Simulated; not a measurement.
# EuClF: which magnetic order is lowest

Wanted: the moments of EuClF and the energy of each order that was tried.

Method: LDA with U = 7.8 eV on Eu f; plane-wave spin-polarised DFT, collinear, default PAW files, self-consistent single point.

## 1. Set-up

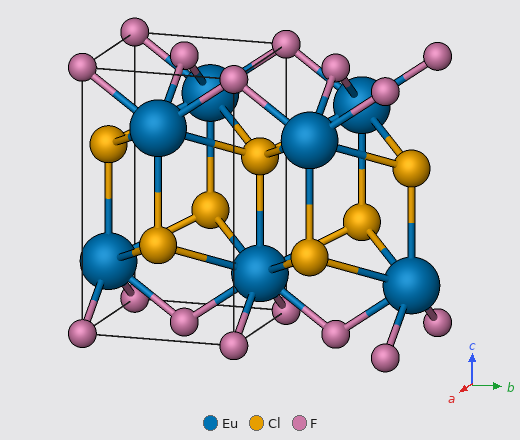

The starting structure, seen slightly off an axis (europium blue, chlorine orange, fluorine pink). 1×2×1 cells are drawn. Some periodic images of atoms are drawn too.

## 2. Order 1, typed as ferro ++

A self-consistent run from these starting moments shows which magnetic state they lead to.

All moments start parallel, the simplest order.

Input file input.yaml:

```yaml
crystal:
  lattice:
    - [4.08367072, 0.0, 0.0]
    - [0.0, 4.08367072, 0.0]
    - [0.0, 0.0, 6.97853229]
  atoms:
    - { symbol: Eu, position: [0.0, 0.5, 0.79401802], spin: 7.0 }
    - { symbol: Eu, position: [0.5, 0.0, 0.20598198], spin: 7.0 }
    - { symbol: Cl, position: [0.0, 0.5, 0.35500378] }
    - { symbol: Cl, position: [0.5, 0.0, 0.64499622] }
    - { symbol: F, position: [0.0, 0.0, 0.0] }
    - { symbol: F, position: [0.5, 0.5, 0.0] }
magnetization:
  spin_polarized: true
kpoints:
  mp_grid: { grid: [6, 6, 4] }
hamiltonian:
  xc: lda
  hubbard:
    sites: [{ species: Eu, l: f, u_eff: 7.8 }]
    projectors: ortho-atomic
scf:
  occupations: { method: fermi_dirac, width: 0.05 }
  lower_state_search: "off"
checkpoint:
  write: ground.run
  compress: false
  write_wavefunctions: false
  write_every: 100000
```

Command:

```
$ dft run input.yaml --threads 4 --pin off --max-ram 8192MiB --backend cpu --events-out ev --progress --plain --runs-dir out
```

Numbers of over 12 decimals in the logs are rounded to 6 here.

What it wrote:

```text
Engine: dft, aarch64-unknown-linux-gnu
Pseudopotentials: kind: paw
Pseudopotential: Eu, paw, valence charge 17, recommended cutoff 420 eV (normal), Eu.paw
Pseudopotential: Cl, paw, valence charge 7, recommended cutoff 420 eV (normal), Cl.paw
Pseudopotential: F, paw, valence charge 7, recommended cutoff 420 eV (normal), F.paw
Functional definition: SPW92
  exchange = slater_x
  correlation = pw_c
Crystal: 6 atoms, lattice volume = 116.377 Å³
Basis set: ecut = 420 eV, 2303 PW (Γ)
Bands: 46, of which v1, the nominal top of the filled ones, is band 31 counted from 1 (30 counted from 0)
Symmetry: 16 space group operations
Space group: P4/nmm (ITA 129), of the structure as read, at distance tolerance 4.9e-5 Å
Magnetic group: BNS 129.411 (UNI 1071), of the structure as read, at distance tolerance 4.9e-5 Å
k-points: 30 of 144
Non-local potential: Eu, projectors of the file, l = 0: 3, l = 1: 2, l = 2: 2, l = 3: 3
Non-local potential: Cl, projectors of the file, l = 0: 2, l = 1: 2, l = 2: 2
Non-local potential: F, projectors of the file, l = 0: 2, l = 1: 2, l = 2: 1
PAW form: soft (Blöchl's): semilocal exchange-correlation on the pseudo side does not see the compensation charge
PAW frozen core: Eu, regenerated for the run's functional, and the local potential with it (the file was generated under x = pbe(κ = 0.804, μ = 0.219515), c = pbe(β = 0.066725))
PAW frozen core: Cl, regenerated for the run's functional, and the local potential with it (the file was generated under x = pbe(κ = 0.804, μ = 0.219515), c = pbe(β = 0.066725))
PAW frozen core: F, regenerated for the run's functional, and the local potential with it (the file was generated under x = pbe(κ = 0.804, μ = 0.219515), c = pbe(β = 0.066725))
PAW one-centre angular grid: Eu, 590 points (default); XC on 64 Gauss nodes
PAW one-centre angular grid: Cl, 110 points (default); XC on 64 Gauss nodes
PAW one-centre angular grid: F, 110 points (default); XC on 64 Gauss nodes
Initial density: superposition of atomic densities (chi_scale 0.1, normalization cell, long waves kept whole (reshape's long-wave potential 1.12 eV rms))
Starting moments: Σ|m| = 14 μB on 2 of 6 sites
Initial wavefunctions: pseudopotential atomic-orbital guess
Functional: x = slater, c = lda
SCF iter   1: F=—  HF=-20818.082066 eV  |F-HF|=—  |Δ(HF+E_count)|=         —  Δρ=2.76e-1 (↑2.76e-1 ↓2.03e-1)  dr2=8.87e0  dr2_m=6.08e1  M=14.000 μB ∫|m|=14.456 μB  β_m=1.00  ethr=3.10e-3  ⟨swp⟩=6.2  Hψ=10675  notcnv=0
preconditioner: auto → Resta (q_TF=auto, 2.456 Å⁻¹)  ε∞=4.2  [insulator: Δε(μ)=4.608 eV  Ē_g=14.744 eV  σ=0.050 eV  W_gap=1.00  n_scr=36 (ndim 8)  ℏωp=26.2 eV  f_vac=0.000  D(μ)=0.00/eV (n_scr^D=0)  ε∞_Penn≈4.2]
spin=Collinear: Resta preconditioning applied to the charge; magnetization (m = ρ↑ − ρ↓) channel mixes plain (no charge-response kernel on spin).
SCF iter   2: F=—  HF=-20803.427782 eV  |F-HF|=—  |Δ(HF+E_count)|=    1.47e1  Δρ=5.09e-2 (↑5.09e-2 ↓2.06e-2)  dr2=2.64e0  dr2_m=1.13e0  M=14.000 μB ∫|m|=14.263 μB  β_m=1.00  ethr=3.10e-3  ⟨swp⟩=4.2  Hψ=7229  notcnv=0  defer=305
SCF iter   3: F=—  HF=-20808.874209 eV  |F-HF|=—  |Δ(HF+E_count)|=    5.45e0  Δρ=1.05e-2 (↑1.05e-2 ↓6.01e-3)  dr2=3.49e-1  dr2_m=1.83e-2  M=14.000 μB ∫|m|=14.206 μB  β_m=1.00  ethr=3.10e-3  ⟨swp⟩=5.0  Hψ=7298  notcnv=0  defer=311
SCF iter   4: F=—  HF=-20814.032894 eV  |F-HF|=—  |Δ(HF+E_count)|=    5.16e0  Δρ=5.02e-3 (↑5.02e-3 ↓4.80e-3)  dr2=6.15e-2  dr2_m=9.58e-3  M=14.000 μB ∫|m|=14.194 μB  β_m=0.30  ethr=5.62e-4  ⟨swp⟩=4.6  Hψ=6219  notcnv=0  defer=311
SCF iter   5: F=—  HF=-20817.812709 eV  |F-HF|=—  |Δ(HF+E_count)|=    3.78e0  Δρ=4.78e-3 (↑2.27e-3 ↓4.78e-3)  dr2=9.28e-3  dr2_m=1.25e-2  M=14.000 μB ∫|m|=14.179 μB  β_m=0.30  ethr=9.91e-5  ⟨swp⟩=3.6  Hψ=5648  notcnv=0  defer=310
Mixer restart at iter 5: flushing history
spin-set hold released at iteration 5 (site moments contracting): the magnetisation degrees of freedom join the quasi-Newton model from the next iteration; the mixer history was flushed
SCF iter   6: F=—  HF=-20819.019910 eV  |F-HF|=—  |Δ(HF+E_count)|=    1.21e0  Δρ=4.59e-3 (↑3.02e-3 ↓4.59e-3)  dr2=3.57e-3  dr2_m=1.52e-2  M=14.000 μB ∫|m|=14.170 μB  β_m=0.62  ethr=1.50e-5  ⟨swp⟩=3.5  Hψ=5191  notcnv=0  defer=310
SCF iter   7: F=—  HF=-20820.055169 eV  |F-HF|=—  |Δ(HF+E_count)|=    1.04e0  Δρ=1.48e-3 (↑1.42e-3 ↓1.48e-3)  dr2=5.16e-4  dr2_m=2.06e-3  M=14.000 μB ∫|m|=14.159 μB  β_m=0.70  ethr=5.75e-6  ⟨swp⟩=4.5  Hψ=6448  notcnv=0  defer=310
SCF iter   8: F=—  HF=-20820.058177 eV  |F-HF|=—  |Δ(HF+E_count)|=   3.01e-3  Δρ=9.46e-4 (↑9.46e-4 ↓4.89e-4)  dr2=5.78e-4  dr2_m=3.95e-4  M=14.000 μB ∫|m|=14.158 μB  β_m=0.72  ethr=8.32e-7  ⟨swp⟩=2.8  Hψ=4944  notcnv=0  defer=311
SCF iter   9: F=—  HF=-20820.058095 eV  |F-HF|=—  |Δ(HF+E_count)|=   8.14e-5  Δρ=2.02e-4 (↑1.65e-4 ↓2.02e-4)  dr2=8.35e-5  dr2_m=5.99e-6  M=14.000 μB ∫|m|=14.159 μB  β_m=0.66  ethr=8.32e-7  ⟨swp⟩=2.3  Hψ=5035  notcnv=0  defer=311
SCF iter  10: F=—  HF=-20820.058066 eV  |F-HF|=—  |Δ(HF+E_count)|=   2.96e-5  Δρ=3.75e-5 (↑3.09e-5 ↓3.75e-5)  dr2=3.85e-6  dr2_m=1.68e-7  M=14.000 μB ∫|m|=14.159 μB  β_m=0.79  ethr=1.35e-7  ⟨swp⟩=2.0  Hψ=4097  notcnv=0  defer=311
SCF iter  11: F=—  HF=-20820.058065 eV  |F-HF|=—  |Δ(HF+E_count)|=   8.35e-7  Δρ=1.25e-5 (↑1.25e-5 ↓1.12e-5)  dr2=4.68e-7  dr2_m=2.35e-8  M=14.000 μB ∫|m|=14.159 μB  β_m=0.77  ethr=6.20e-9  ⟨swp⟩=2.1  Hψ=4002  notcnv=0  defer=311
SCF iter  12: F=-20820.058065 eV  HF=-20820.058065 eV  |F-HF|=2.62e-8  |Δ(HF+E_count)|=   9.37e-8  Δρ=3.48e-6 (↑3.48e-6 ↓3.26e-6)  dr2=4.18e-8  dr2_m=5.07e-10  M=14.000 μB ∫|m|=14.159 μB  ethr=1.61e-10  ⟨swp⟩=16.3  Hψ=15635  notcnv=0
SCF 1 converged in 12 iterations: F = -20820.058065 eV  dr2 = 4.18e-8
  greatest PAW one-centre occupation: 1.000 electrons in one spin orbital (limit 2), on the Eu atom at site 1 (counted from 0), in its partial waves of l = 0
SCF converged after 12 iterations
Magnetization: 14.0000 μB (38.0000 up, 24.0000 down)
Absolute magnetization: 14.1586 μB (∫|ρ↑−ρ↓|, with the PAW one-centre terms)
Spin contamination: 0.0110 ħ² per cell (⟨S²⟩ above its minimum at these occupations)
Per-site moments (μB) at R_I (Å): [(6.764057, 1.030041), (6.764057, 1.030041), (-0.014816, 1.263766), (-0.014816, 1.263766), (-0.00920416, 1.030041), (-0.00920416, 1.030041)]
Free energy (F): -20820.058065 eV
Harris-Foulkes:  -20820.058065 eV  (|F-HF|=2.62e-8)
Internal energy: -20820.058065 eV  (E = F + TS)
E sigma→0 (E₀):  -20820.058065 eV
Fermi energy:    9.471490 eV
--- Per-component energies (eV) ---
  E_band       = -94.403578
  E_kinetic    = 1428.888461
  E_local      = -5900.346465  (includes V_loc(G=0)·N_el)
  E_nonlocal   = 1197.154102
  E_hartree    = 2341.330231
  E_xc         = -716.788529
  E_vxc        = -846.861079  (∫ρ·V_xc dr)
  E_hubbard    = 0.284012  (on-site DFT+U / exact-exchange correction)
  E_vhub       = -53.975981  (the Hubbard potential's part of the band-sum identity)
  E_paw        = -14016.234149  (= ΣΔE_a)
  E_vpaw       = -601.918056  (= ΣTr[D̂ρ^β])
  E_aug_tail   = 0.004274  (compensation charges beyond the density's cutoff)
  E_ewald      = -5157.227265
  E_core_change = 2.877264  (= ΣΔE_core)
  E_smearing   = -0.000000  (= −TS)
  E_closure    = -0.000000  (closes the sum)
  Σ components = -20820.058065   (vs F -20820.058065, Δ=0.00e0)
Occupation matrices written to <dir>
```

Wall time 10 s (4 threads of Arm Neoverse V1, shared host); peak memory 0.67 GiB.

Reading the cycles: dr2 is the Hartree energy of the density residual (eV), the measure of convergence; HF is the Harris–Foulkes estimate of the energy, which meets the free energy F at convergence.

Site moment by atom:

| atom | site moment (μB) |
| --- | --- |
| Eu1 | 6.76 |
| Eu2 | 6.76 |
| Cl3 | -0.01 |
| Cl4 | -0.01 |
| F5 | -0.01 |
| F6 | -0.01 |

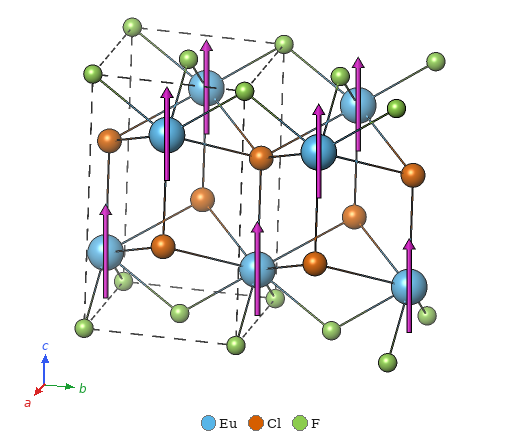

Site moment as arrows, the longest 6.76 μB. Up and down stand for the sign. Arrows give size and sign along the axis of quantisation, drawn up and down the page. 1×2×1 cells are drawn. Some periodic images of atoms are drawn too.

The run ends ferromagnetic, with moments up to 6.76 μB.

## 3. Start 2: antiferro q=(1/2,1/2,0) +−+−

Wavevectors q are in fractions of the reciprocal vectors of the first cell as typed.

Opposed moments come next; the k mesh has the same density, so that energies compare.

This order needs a doubled cell of 12 atoms.

input.yaml, the sections that differ from step 2:

```yaml
crystal:
  lattice:
    - [8.16734144, 0.0, 0.0]
    - [4.08367072, 4.08367072, 0.0]
    - [0.0, 0.0, 6.97853229]
  atoms:
    - { symbol: Eu, position: [0.75, 0.5, 0.79401802], spin: 7.0 }
    - { symbol: Eu, position: [0.25, 0.5, 0.79401802], spin: -7.0 }
    - { symbol: Eu, position: [0.25, 0.0, 0.20598198], spin: 7.0 }
    - { symbol: Eu, position: [0.75, 0.0, 0.20598198], spin: -7.0 }
    - { symbol: Cl, position: [0.75, 0.5, 0.35500378] }
    - { symbol: Cl, position: [0.25, 0.5, 0.35500378] }
    - { symbol: Cl, position: [0.25, 0.0, 0.64499622] }
    - { symbol: Cl, position: [0.75, 0.0, 0.64499622] }
    - { symbol: F, position: [0.0, 0.0, 0.0] }
    - { symbol: F, position: [0.5, 0.0, 0.0] }
    - { symbol: F, position: [0.0, 0.5, 0.0] }
    - { symbol: F, position: [0.5, 0.5, 0.0] }
kpoints:
  mp_grid: { grid: [3, 6, 4] }
# magnetization, hamiltonian, scf, checkpoint: as in step 2
```

What it wrote:

```text
[...]
Crystal: 12 atoms, lattice volume = 232.753 Å³
Basis set: ecut = 420 eV, 4587 PW (Γ)
Bands: 92, of which v1, the nominal top of the filled ones, is band 62 counted from 1 (61 counted from 0)
Symmetry: 8 space group operations
[...]
k-points: 24 of 72
[...]
Starting moments: Σ|m| = 28 μB on 4 of 12 sites
Starting magnetic order: antiferromagnet; a translation exchanges its spin sublattices: spin-degenerate at every k-point
[...]
SCF iter   1: F=—  HF=-41636.571776 eV  |F-HF|=—  |Δ(HF+E_count)|=         —  Δρ=2.43e-1 (↑2.43e-1 ↓2.43e-1)  dr2=1.78e1  dr2_m=1.21e2  M=0.000 μB ∫|m|=28.591 μB  β_m=1.00  ethr=3.10e-3  ⟨swp⟩=6.0  Hψ=8866  notcnv=0  defer=2
[...]
SCF iter  14: F=-41640.115817 eV  HF=-41640.115817 eV  |F-HF|=1.60e-10  |Δ(HF+E_count)|=  2.26e-10  Δρ=2.09e-7 (↑2.09e-7 ↓2.09e-7)  dr2=4.86e-10  dr2_m=6.24e-12  M=0.000 μB ∫|m|=28.198 μB  ethr=5.90e-12  ⟨swp⟩=1.8  Hψ=5287  notcnv=0
SCF 1 converged in 14 iterations: F = -41640.115817 eV  dr2 = 4.86e-10
[...]
SCF converged after 14 iterations
an eigenvalue changed by more than its tolerance at an iteration that met the thresholds in force, so the SCF went on 1 time: the last check found none over its tolerance
Magnetization: 0.0000 μB (62.0000 up, 62.0000 down)
Absolute magnetization: 28.1993 μB (∫|ρ↑−ρ↓|, with the PAW one-centre terms)
[...]
Per-site moments (μB) at R_I (Å): [(6.763667, 1.030041), (-6.763667, 1.030041), (6.763667, 1.030041), (-6.763667, 1.030041), (-0.00345814, 1.263766), (0.00345814, 1.263766), (-0.00345814, 1.263766), (0.00345814, 1.263766), (2.0518997749424865e-16, 1.030041), (-4.8801349523394e-16, 1.030041), (3.0024975376118806e-16, 1.030041), (-2.647821333065391e-16, 1.030041)]
Free energy (F): -41640.115817 eV
[...]
Internal energy: -41640.115817 eV  (E = F + TS)
E sigma→0 (E₀):  -41640.115817 eV
Fermi energy:    9.519737 eV
[...]
Occupation matrices written to <dir>
```

Elapsed: 20 s, on 4 threads; peak memory 1.5 GiB; 75 s of CPU time.

Site moment by atom:

| atom | site moment (μB) |
| --- | --- |
| Eu1 | 6.76 |
| Eu2 | -6.76 |
| Eu3 | 6.76 |
| Eu4 | -6.76 |
| Cl5 | 0.00 |
| Cl6 | 0.00 |
| Cl7 | 0.00 |
| Cl8 | 0.00 |
| F9 | 0.00 |
| F10 | 0.00 |
| F11 | 0.00 |
| F12 | 0.00 |

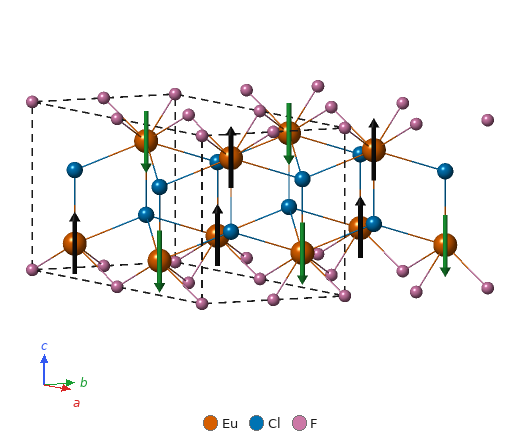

Site moment as arrows, the longest 6.76 μB. Up and down stand for the sign. Arrows give size and sign along the axis of quantisation, drawn up and down the page. The two directions have two colours. Bonds to atoms that aren't drawn are left out. 1×2×1 cells are drawn. Some periodic images of atoms are drawn too.

The run ends antiferromagnetic, with moments up to 6.76 μB.

## 4. Order 3, typed as antiferro q=(0,0,1/2) +−−+

The density is converged from the given moments; the state reached depends on that start.

This order needs a doubled cell of 12 atoms.

This run holds the same structure in another cell (a 8.167 → 4.084 Å, b 5.775 → 4.084 Å, c 6.979 → 13.957 Å, γ 45.0 → 90.0°).

input.yaml, the sections that differ from step 3:

```yaml
crystal:
  lattice:
    - [4.08367072, 0.0, 0.0]
    - [0.0, 4.08367072, 0.0]
    - [0.0, 0.0, 13.95706458]
  atoms:
    - { symbol: Eu, position: [0.0, 0.5, 0.39700901], spin: 7.0 }
    - { symbol: Eu, position: [0.0, 0.5, 0.89700901], spin: -7.0 }
    - { symbol: Eu, position: [0.5, 0.0, 0.10299099], spin: -7.0 }
    - { symbol: Eu, position: [0.5, 0.0, 0.60299099], spin: 7.0 }
    - { symbol: Cl, position: [0.0, 0.5, 0.17750189] }
    - { symbol: Cl, position: [0.0, 0.5, 0.67750189] }
    - { symbol: Cl, position: [0.5, 0.0, 0.32249811] }
    - { symbol: Cl, position: [0.5, 0.0, 0.82249811] }
    - { symbol: F, position: [0.0, 0.0, 0.0] }
    - { symbol: F, position: [0.0, 0.0, 0.5] }
    - { symbol: F, position: [0.5, 0.5, 0.0] }
    - { symbol: F, position: [0.5, 0.5, 0.5] }
kpoints:
  mp_grid: { grid: [6, 6, 2] }
# magnetization, hamiltonian, scf, checkpoint: as in step 3
```

What it wrote:

```text
[...]
Crystal: 12 atoms, lattice volume = 232.753 Å³
Basis set: ecut = 420 eV, 4567 PW (Γ)
Bands: 92, of which v1, the nominal top of the filled ones, is band 62 counted from 1 (61 counted from 0)
Symmetry: 16 space group operations
[...]
k-points: 20 of 72
[...]
Starting moments: Σ|m| = 28 μB on 4 of 12 sites
[...]
Free energy (F): -41640.115166 eV
[...]
Internal energy: -41640.115166 eV  (E = F + TS)
E sigma→0 (E₀):  -41640.115166 eV
Fermi energy:    9.506026 eV
[...]
Occupation matrices written to <dir>
[key lines of the parts left out:]
SCF converged after 13 iterations
Magnetization: 0.0000 μB (62.0000 up, 62.0000 down)
```

Elapsed: 11 s, on 4 threads; peak memory 1.3 GiB.

Site moment by atom:

| atom | site moment (μB) |
| --- | --- |
| Eu1 | 6.76 |
| Eu2 | -6.76 |
| Eu3 | -6.76 |
| Eu4 | 6.76 |
| Cl5 | 0.01 |
| Cl6 | -0.01 |
| Cl7 | -0.01 |
| Cl8 | 0.01 |
| F9 | 0.01 |
| F10 | -0.01 |
| F11 | 0.01 |
| F12 | -0.01 |

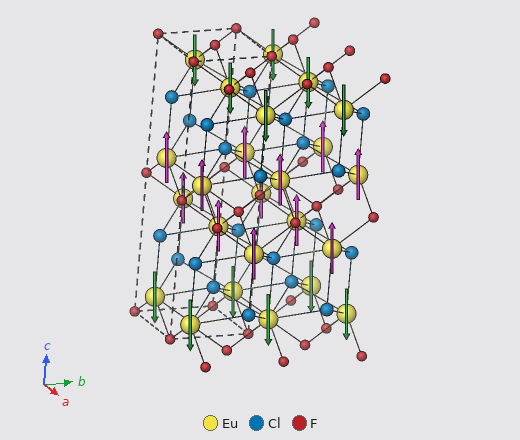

Site moment as arrows, the longest 6.76 μB. Up and down stand for the sign. Arrows give size and sign along the axis of quantisation, drawn up and down the page. The two directions have two colours. 2×2×1 cells are drawn. Some periodic images of atoms are drawn too.

The run ends antiferromagnetic, with moments up to 6.76 μB, 0.0803 meV an atom above the first run in free energy.

(Part 1 of 2 ends here.)

[Logs and program files are shortened in this print: banners, set-up blocks, solver, clock and traceback lines can be left out without a mark of their own.]

[Logs are printed without paths, hosts, clocks, repeated set-up lines and the standing remarks that a program may print on its own settings, such as how far it seeks lower states.]

[Hosts, paths, dates, database ids (printed as entryN), source tags and the programs' standing remarks are cut or masked in the printed files.]

[Where a cell is said to come from a database of computed structures, the database is the Materials Project.]
